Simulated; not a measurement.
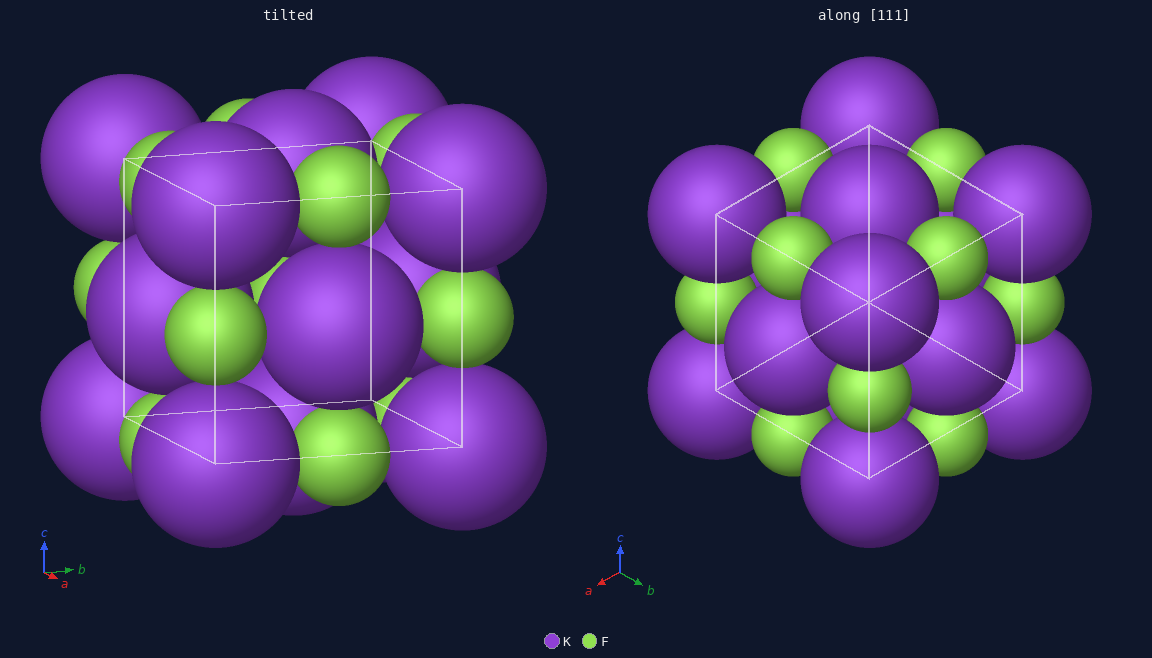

The figure gives a space-filling picture of the atoms, viewed slightly off an axis and along [111]. Thin lines show the conventional unit cell, with boundary atoms drawn in all their periodic places. Cell: a = 5.237 Å, b = 5.237 Å, c = 5.237 Å, α = 90.00°, β = 90.00°, γ = 90.00°.

Characterise what is shown.

Formula: KF. The symmetry is that of Fm-3m (No. 225), on a face-centred cubic lattice. Type of structure: rock salt (NaCl type). Content of the cell: 4 K, 4 F (Z = 4). Each K has six F in an octahedral arrangement at about 2.6 Å. The F atoms are each bonded to six K in an octahedral arrangement at about 2.6 Å.

Starting structure: a structure listed in the Materials Project. The cell was then strained or its atoms displaced on purpose. The program was used for an electronic-structure calculation on it.

Time and hardware: the run behind this (2 atoms in its input) took 7.6 s on one thread (processor not recorded). The program was a development build.
